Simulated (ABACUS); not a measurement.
# Mo: band-structure run

- system: Mo (Im-3m, 1 atom in the cell)
- method: Kohn-Sham DFT of a periodic cell, PBE, PseudoDojo NC SR 0.5 PBE standard, no spin polarisation (ABACUS 3.10.1)

The structure derives from a Materials Project entry. It belongs to a series of runs on one base structure; here: bands on the converged density.

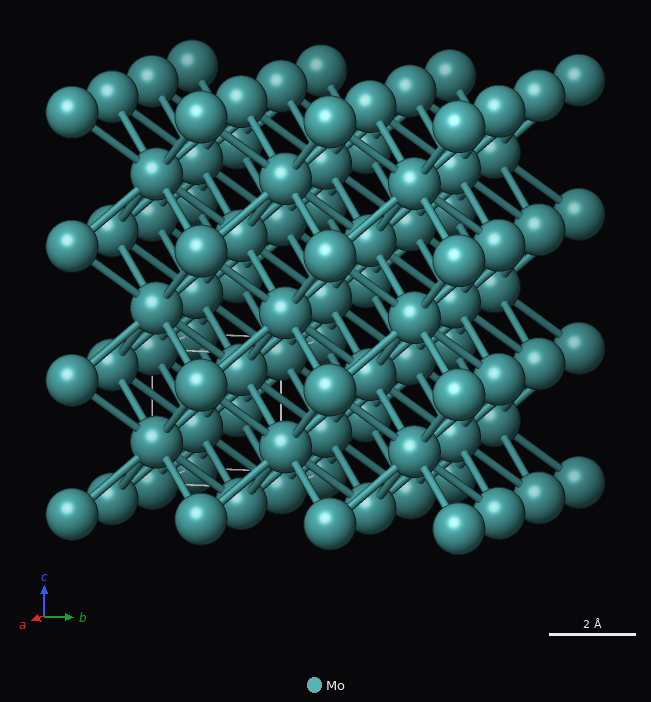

Fig. 1: The structure as given in the input (ball-and-stick view of the cell 2 times as large as that of the calculation, set on its symmetry axes, repeated 3 × 3 × 3, seen slightly off an axis).

The input:
```
INPUT_PARAMETERS
suffix              Mo
calculation         nscf
basis_type          lcao
pseudo_dir          ./
orbital_dir         ./
symmetry            -1
dft_functional      pbe
ecutwfc             100.0
pseudo_rcut         10
nspin               1
nbands              17
ks_solver           genelpa
smearing_method     fd
smearing_sigma      0.00367493
scf_thr             1e-07
scf_nmax            100
mixing_type         broyden
mixing_beta         0.7
init_chg            file
out_band            1
```

File STRU:
```
ATOMIC_SPECIES
Mo 95.9500 Mo.upf

NUMERICAL_ORBITAL
Mo_confined-atom_7au_3s2p2d1f.orb

LATTICE_CONSTANT
1.8897261246

LATTICE_VECTORS
-1.5838089719 1.5838089719 1.5838089719
1.5838089719 -1.5838089719 1.5838089719
1.5838089719 1.5838089719 -1.5838089719

ATOMIC_POSITIONS
Cartesian

Mo
0.0
1
0.0000000000 0.0000000000 0.0000000000 1 1 1
```

File KPT:
```
K_POINTS
8
Line
0.00000000 0.00000000 0.00000000 10 // G
0.50000000 -0.50000000 0.50000000 10 // H
0.00000000 0.00000000 0.50000000 10 // N
0.00000000 0.00000000 0.00000000 10 // G
0.25000000 0.25000000 0.25000000 10 // P
0.50000000 -0.50000000 0.50000000 1 // H
0.25000000 0.25000000 0.25000000 10 // P
0.00000000 0.00000000 0.50000000 1 // N
```

Hardware: 4 threads of Intel Xeon (Sapphire Rapids), 16 GiB of memory available, shared host.

Launched with:
```bash
OMP_NUM_THREADS=1 mpirun -np 4 abacus > log
```

The program's output:
```
ABACUS v3.10.1

               Atomic-orbital Based Ab-initio Computation at UStc

 ------------------------------------------------------------------------------------

 READING GENERAL INFORMATION
                           global_out_dir = OUT.Mo/
                           global_in_card = INPUT
                               pseudo_dir = ./
                              orbital_dir = ./
                                    DSIZE = 4
                                    GSIZE = 1

 READING UNITCELL INFORMATION
                                    ntype = 1
                  lattice constant (Bohr) = 1.88973
              lattice constant (Angstrom) = 1

 READING ATOM TYPE 1
                               atom label = Mo
                      L=0, number of zeta = 3
                      L=1, number of zeta = 2
                      L=2, number of zeta = 2
                      L=3, number of zeta = 1
             number of atom for this type = 1

                        TOTAL ATOM NUMBER = 1
CARTESIAN COORDINATES ( UNIT =       1.889726124600 Bohr ).
    atom                   x                   y                   z     mag                  vx                  vy                  vz
tauc_Mo1            0.0000000000        0.0000000000        0.0000000000  0.0000        0.0000000000        0.0000000000        0.0000000000

                          Volume (Bohr^3) = 107.242
                             Volume (A^3) = 15.8916

 Lattice vectors: (Cartesian coordinate: in unit of a_0)
             -1.58381            +1.58381            +1.58381
             +1.58381            -1.58381            +1.58381
             +1.58381            +1.58381            -1.58381
 Reciprocal vectors: (Cartesian coordinate: in unit of 2 pi/a_0)
                   +0           +0.315695           +0.315695
            +0.315695                  +0           +0.315695
            +0.315695           +0.315695                  +0
 The esolver type has been set to : ksdft_lcao

                PAO radial cut off (Bohr) = 10

 Read in pseudopotential file is Mo.upf
                     pseudopotential type = NC
          exchange-correlation functional = PBE
                 nonlocal core correction = 1
                        valence electrons = 14
                                     lmax = 2
                           number of zeta = 4
                     number of projectors = 6
                           L of projector = 0
                           L of projector = 0
                           L of projector = 1
                           L of projector = 1
                           L of projector = 2
                           L of projector = 2
     initial pseudo atomic orbital number = 10

 SETUP THE ELECTRONS NUMBER
            electron number of element Mo = 14
      total electron number of element Mo = 14
            AUTOSET number of electrons:  = 14
                           occupied bands = 7
                                   NLOCAL = 26
                                   NBANDS = 17
                                   NBANDS = 17
                                   NLOCAL = 26

%%%%%%%%%%%%%%%%%%%%%%%%%%%%%%%%%%%%%%%%%%%%%%%%%%%%%%%%%%%%%%%%%%%%%%%%%%%%%%%%%%%%%%%%%%%%%%%%%%%%%%%%%%
 Warning: the number of valence electrons in pseudopotential > 6 for Mo: [Kr] 4d5 5s1
 Pseudopotentials with additional electrons can yield (more) accurate outcomes, but may be less efficient.
 If you're confident that your chosen pseudopotential is appropriate, you can safely ignore this warning.
%%%%%%%%%%%%%%%%%%%%%%%%%%%%%%%%%%%%%%%%%%%%%%%%%%%%%%%%%%%%%%%%%%%%%%%%%%%%%%%%%%%%%%%%%%%%%%%%%%%%%%%%%%

 SETUP THE PLANE WAVE BASIS
 energy cutoff for charge/potential (unit:Ry) = 400
            fft grid for charge/potential = [ 36, 36, 36 ]
                        fft grid division = [ 3, 3, 3 ]
        big fft grid for charge/potential = [ 12, 12, 12 ]
                                     nbxx = 432
                                     nrxx = 11664

 SETUP PLANE WAVES FOR CHARGE/POTENTIAL
                    number of plane waves = 14579
                         number of sticks = 809

 PARALLEL PW FOR CHARGE/POTENTIAL
     PROC   COLUMNS(POT)             PW
        1            203           3646
        2            202           3645
        3            202           3644
        4            202           3644
 --------------- sum -------------------
        4            809          14579
                            number of |g| = 168
                                  max |g| = 36.078
                                  min |g| = 0

----------- Double Check Mixing Parameters Begin ------------
mixing_type: broyden
mixing_beta: 0.7
mixing_gg0: 1
mixing_gg0_min: 0.1
mixing_ndim: 8
----------- Double Check Mixing Parameters End ------------

 SETUP K-POINTS
                                    nspin = 1
                                   nkstot = 62
K-POINTS DIRECT COORDINATES
 KPOINTS    DIRECT_X    DIRECT_Y    DIRECT_Z  WEIGHT
       1  0.00000000  0.00000000  0.00000000  1.0000
       2  0.05000000 -0.05000000  0.05000000  1.0000
       3  0.10000000 -0.10000000  0.10000000  1.0000
       4  0.15000000 -0.15000000  0.15000000  1.0000
       5  0.20000000 -0.20000000  0.20000000  1.0000
       6  0.25000000 -0.25000000  0.25000000  1.0000
       7  0.30000000 -0.30000000  0.30000000  1.0000
       8  0.35000000 -0.35000000  0.35000000  1.0000
       9  0.40000000 -0.40000000  0.40000000  1.0000
      10  0.45000000 -0.45000000  0.45000000  1.0000
      11  0.50000000 -0.50000000  0.50000000  1.0000
      12  0.45000000 -0.45000000  0.50000000  1.0000
      13  0.40000000 -0.40000000  0.50000000  1.0000
      14  0.35000000 -0.35000000  0.50000000  1.0000
      15  0.30000000 -0.30000000  0.50000000  1.0000
      16  0.25000000 -0.25000000  0.50000000  1.0000
      17  0.20000000 -0.20000000  0.50000000  1.0000
      18  0.15000000 -0.15000000  0.50000000  1.0000
      19  0.10000000 -0.10000000  0.50000000  1.0000
      20  0.05000000 -0.05000000  0.50000000  1.0000
      21  0.00000000  0.00000000  0.50000000  1.0000
      22  0.00000000  0.00000000  0.45000000  1.0000
      23  0.00000000  0.00000000  0.40000000  1.0000
      24  0.00000000  0.00000000  0.35000000  1.0000
      25  0.00000000  0.00000000  0.30000000  1.0000
      26  0.00000000  0.00000000  0.25000000  1.0000
      27  0.00000000  0.00000000  0.20000000  1.0000
      28  0.00000000  0.00000000  0.15000000  1.0000
      29  0.00000000  0.00000000  0.10000000  1.0000
      30  0.00000000  0.00000000  0.05000000  1.0000
[... 32 further k points ...]

           k-point number in this process = 62
       minimum distributed K point number = 62

[... K-POINTS CARTESIAN COORDINATES: 62 rows ...]

[... K-POINTS DIRECT COORDINATES: 62 rows ...]

 SETUP PLANE WAVES FOR WAVE FUNCTIONS
     energy cutoff for wavefunc (unit:Ry) = 100
              fft grid for wave functions = [ 36, 36, 36 ]
                    number of plane waves = 2491
                         number of sticks = 249

 PARALLEL PW FOR WAVE FUNCTIONS
     PROC   COLUMNS(POT)             PW
        1             63            624
        2             62            622
        3             62            622
        4             62            623
 --------------- sum -------------------
        4            249           2491

 SET NONLOCAL PSEUDOPOTENTIAL PROJECTORS
 max number of nonlocal projetors among all species is 6

 -------------------------------------------
 NONSELF-CONSISTENT
 -------------------------------------------

 SETUP SEARCHING RADIUS FOR PROGRAM TO SEARCH ADJACENT ATOMS
                  longest orb rcut (Bohr) = 7
   longest nonlocal projector rcut (Bohr) = 1.5
                     search radius (Bohr) = 17
              searching radius is (Bohr)) = 17
         searching radius unit is (Bohr)) = 1.89
                         PeriodicBoundary = 1
                        Radius(unit:lat0) = 9
                                   glayer = [ 6, 6, 6 ]
                             glayer_minus = [ 5, 5, 5 ]

Find the coordinate range of the input atom(unit:lat0).
                                  min_tau = [ -23.8, -23.8, -23.8 ]
                                  max_tau = [ 23.8, 23.8, 23.8 ]
                                BoxNumber = [ 11, 11, 11 ]

 SETUP EXTENDED REAL SPACE GRID FOR GRID INTEGRATION
                          real space grid = [ 36, 36, 36 ]
                 big cell numbers in grid = [ 12, 12, 12 ]
             meshcell numbers in big cell = [ 3, 3, 3 ]
                        extended fft grid = [ 20, 20, 20 ]
                dimension of extened grid = [ 53, 53, 53 ]
                            UnitCellTotal = 125
              Atom number in sub-FFT-grid = 1
    Local orbitals number in sub-FFT-grid = 26
                                ParaV.nnr = 25181
                                 init_chg = file
 try to read charge from file
 Read in the charge density: OUT.Mo//Mo-CHARGE-DENSITY.restart

 LCAO ALGORITHM --------------- ION=   1  ELEC=   1--------------------------------
[... levels at 62 k points of this process ...]

 Density error is 0.00000000000
----------------------------------------------------------
     Energy           Rydberg                 eV
----------------------------------------------------------
 E_KohnSham     -140.6032358885      -1913.0051653222
 E_KS(sigma->0) -140.6030310528      -1913.0023783892
 E_Harris       -140.6032358885      -1913.0051653222
 E_band         -4.2462387967        -57.7730427037
 E_one_elec     -18.8040388879       -255.8420742890
 E_Hartree      17.9635011345        244.4059714588
 E_xc           -20.6012373513       -280.2942138277
 E_Ewald        -119.1610511124      -1621.2692747982
 E_entropy(-TS) -0.0004096714        -0.0055738660
 E_descf        0.0000000000         0.0000000000
 E_exx          0.0000000000         0.0000000000
 E_Fermi        1.5646590577         21.2882786118
----------------------------------------------------------

 charge density convergence is achieved
 final etot is -1913.0051653 eV
 EFERMI = 21.288278612 eV

 STATE ENERGY(eV) AND OCCUPATIONS    NSPIN == 1
 1/62 kpoint (Cartesian) = 0.0000 0.0000 0.0000 (467 pws)
       1       -40.3832      0.0322581
       2       -13.6736      0.0322581
       3       -13.6736      0.0322581
       4       -13.6736      0.0322581
       5        13.8216      0.0322581
       6        19.6311      0.0322581
       7        19.6311      0.0322581
       8        19.6311      0.0322581
       9        22.6243    8.01723e-14
      10        22.6243    8.01723e-14
      11        35.9106        0.00000
      12        35.9106        0.00000
      13        35.9106        0.00000
      14        50.5111        0.00000
      15        50.5111        0.00000
      16        50.5111        0.00000
      17        56.7667        0.00000

 2/62 kpoint (Cartesian) = 0.0000 0.031569 0.0000 (457 pws)
       1       -40.3715      0.0322581
       2       -13.7212      0.0322581
       3       -13.6948      0.0322581
       4       -13.6948      0.0322581
       5        14.0390      0.0322581
       6        19.6171      0.0322581
       7        19.6171      0.0322581
       8        19.7255      0.0322581
       9        22.3389    2.41737e-11
      10        22.7189    1.20788e-14
      11        36.1372        0.00000
      12        36.2851        0.00000
      13        36.2851        0.00000
      14        47.2336        0.00000
      15        50.2856        0.00000
      16        50.2856        0.00000
      17        56.9728        0.00000

 3/62 kpoint (Cartesian) = 0.0000 0.063139 0.0000 (458 pws)
       1       -40.3379      0.0322581
       2       -13.8512      0.0322581
       3       -13.7570      0.0322581
       4       -13.7570      0.0322581
       5        14.6612      0.0322581
       6        19.6060      0.0322581
       7        19.6060      0.0322581
       8        20.0056      0.0322581
       9        21.5785    9.70249e-05
      10        22.9804    6.46689e-17
      11        36.7235        0.00000
      12        37.3453        0.00000
      13        37.3453        0.00000
      14        43.0478        0.00000
      15        49.3568        0.00000
      16        49.3568        0.00000
      17        56.5240        0.00000

 4/62 kpoint (Cartesian) = 0.0000 0.094708 0.0000 (459 pws)
       1       -40.2867      0.0322581
       2       -14.0308      0.0322581
       3       -13.8550      0.0322581
       4       -13.8550      0.0322581
       5        15.5750      0.0322581
       6        19.6744      0.0322581
       7        19.6744      0.0322581
       8        20.4616      0.0322581
       9        20.5475      0.0322581
      10        23.3558    3.55004e-20
      11        37.4869        0.00000
      12        38.8669        0.00000
      13        38.8669        0.00000
      14        39.5693        0.00000
      15        47.5658        0.00000
      16        47.5658        0.00000
      17        54.8432        0.00000

 5/62 kpoint (Cartesian) = 0.0000 0.12628 0.0000 (455 pws)
       1       -40.2241      0.0322581
       2       -14.2193      0.0322581
       3       -13.9804      0.0322581
       4       -13.9804      0.0322581
       5        16.5485      0.0322581
       6        19.4345      0.0322581
       7        19.9039      0.0322581
       8        19.9039      0.0322581
       9        21.0744      0.0318164
      10        23.7926    5.70378e-24
      11        37.2904        0.00000
      12        38.2918        0.00000
      13        40.1173        0.00000
      14        40.1173        0.00000
      15        46.0547        0.00000
      16        46.0547        0.00000
      17        52.4174        0.00000

 6/62 kpoint (Cartesian) = 0.0000 0.15785 0.0000 (455 pws)
       1       -40.1576      0.0322581
       2       -14.3813      0.0322581
       3       -14.1213      0.0322581
       4       -14.1213      0.0322581
       5        17.2477      0.0322581
       6        18.3691      0.0322581
       7        20.3527      0.0322581
       8        20.3527      0.0322581
       9        21.8117    9.16142e-07
      10        24.3018    2.15564e-28
      11        36.3760        0.00000
      12        39.0748        0.00000
      13        39.4299        0.00000
      14        39.4299        0.00000
      15        46.9328        0.00000
      16        46.9328        0.00000
      17        50.2316        0.00000

[... levels at 56 further k points ...]

 --------------------------------------------
 !FINAL_ETOT_IS -1913.005165322217 eV
 --------------------------------------------

 Output bands in file: OUT.Mo/BANDS_1.dat
```

Results in brief:

```tsv
quantity	value
outcome	converged
space group (tolerance 0.01 Å)	Im-3m (229)
electrons treated	14
Fermi energy of the self-consistent step	20.871 eV
wall time	0.66 s (CPU time 2.2 s)
peak memory	0.36 GiB
```

Remarks:

Points of doubt noted for this run: home made orbitals.
